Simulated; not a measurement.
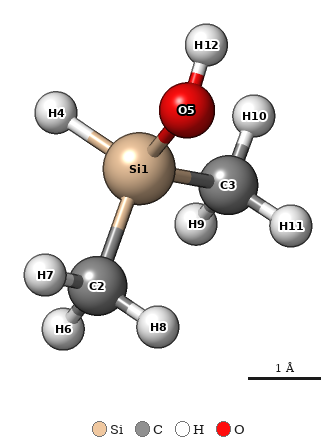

Figure 1. The input geometry (ball-and-stick view, seen at a tilt; atoms are numbered from 1 in the order of the input). Bond lengths as drawn: C–H 1.09 Å, C–Si 1.86 to 1.87 Å, H–O 0.96 Å, H–Si 1.50 Å and O–Si 1.66 Å.

## Run report: C2H8OSi, single-point calculation

System: C2H8OSi.
Method: RHF-CCSD(T), frozen core/def2-TZVPP.

The geometry comes from this level: PBE0-D4/def2-TZVP.

**Input**
```yaml
crystal:
  periodic: [false, false, false]
  atoms:
    - {symbol: Si, position_ang: [-0.540660, 0.480568, 0.475319]}
    - {symbol: C, position_ang: [-0.709544, -1.325266, 0.877651]}
    - {symbol: C, position_ang: [-0.678038, 0.796249, -1.359027]}
    - {symbol: H, position_ang: [-1.610711, 1.265847, 1.163514]}
    - {symbol: O, position_ang: [0.941396, 0.934466, 1.057049]}
    - {symbol: H, position_ang: [-1.676683, -1.709793, 0.543609]}
    - {symbol: H, position_ang: [-0.630060, -1.492350, 1.953998]}
    - {symbol: H, position_ang: [0.075454, -1.905075, 0.385404]}
    - {symbol: H, position_ang: [-1.658633, 0.485889, -1.731266]}
    - {symbol: H, position_ang: [-0.558408, 1.857686, -1.592373]}
    - {symbol: H, position_ang: [0.085576, 0.240788, -1.909885]}
    - {symbol: H, position_ang: [1.162813, 1.865265, 1.024469]}
basis:
  gaussian: {orbitals: def2-TZVPP}
correlation: {method: ccsd_t}
```

Run on 8 threads of Intel Xeon @ 2.50GHz, 180 GiB of memory available, shared host.

Launch command:
```bash
dft run in.yaml --threads 8 --pin off --events-out ev --progress --plain --max-ram 19148MiB
```

**Output**
```
Functional definition: HF
  name "HF"
  cite "Fock, Z. Phys. 61, 126 (1930) doi:10.1007/BF01340294"
  parent pbe
  exchange = exact_x
  correlation = 0
1418 factors; integrals over basis functions are off by at most 1.1e-3 eV
mean field evaluation 1: about -12086.4145 eV, gradient 4.6e1 eV
mean field evaluation 2: about -12086.5970 eV, gradient 4.6e1 eV
mean field evaluation 4: about -12091.0725 eV, gradient 4.4e0 eV
mean field evaluation 8: about -12091.1391 eV, gradient 2.1e-1 eV
mean field evaluation 16: about -12089.7982 eV, gradient 2.5e1 eV
mean field -12091.13934437 eV, -444.3411752370 hartree, gradient 5.5e-6 eV, S^2 0.000000; 0 other end points of the search recorded, 0 dependent functions left out
8 core orbitals not correlated: weight in the atoms' cores, before any rotation towards them, 1.000 or more for the frozen orbitals, at most 0.000 for the correlated occupied ones
reference -12091.13934437 eV, -444.3411752370 hartree; 13, 13 occupied and 226, 226 virtual orbitals, 1418 factors
second order -19.79017096 eV of doubles, -0.00000000 eV of singles
cycle   1  -20.44221878 eV  change   -6.5e-1 eV  update   8.6e-2
cycle   2  -20.89625631 eV  change   -4.5e-1 eV  update   2.4e-2
cycle   3  -20.98217847 eV  change   -8.6e-2 eV  update   1.1e-2
cycle   4  -20.97703681 eV  change    5.1e-3 eV  update   2.3e-3
cycle   5  -20.97671907 eV  change    3.2e-4 eV  update   9.2e-4
cycle   6  -20.97684553 eV  change   -1.3e-4 eV  update   2.3e-4
cycle   7  -20.97675666 eV  change    8.9e-5 eV  update   8.9e-5
cycle   8  -20.97674452 eV  change    1.2e-5 eV  update   2.6e-5
```

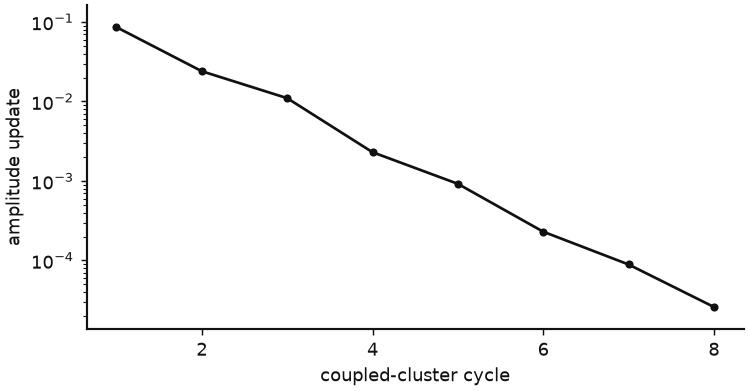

Figure 2. Convergence of the coupled-cluster equations: amplitude update against the coupled-cluster cycle. The residual falls at every step.

```
perturbative correction -0.74429917 eV, -0.0273524898 hartree
Total energy: -12112.86038805 eV, -445.1394088692 hartree
```

**Summary**

```tsv
quantity	value
outcome	converged
total energy	−12112.8604 eV
mean-field energy	−12091.1393 eV
CCSD correlation	−20.9767 eV
(T) correction	−0.7443 eV
T1 diagnostic	0.010
SCF solution under orbital rotations	stable
wall time	64 s (CPU time 8 min)
peak memory	5.1 GiB
```
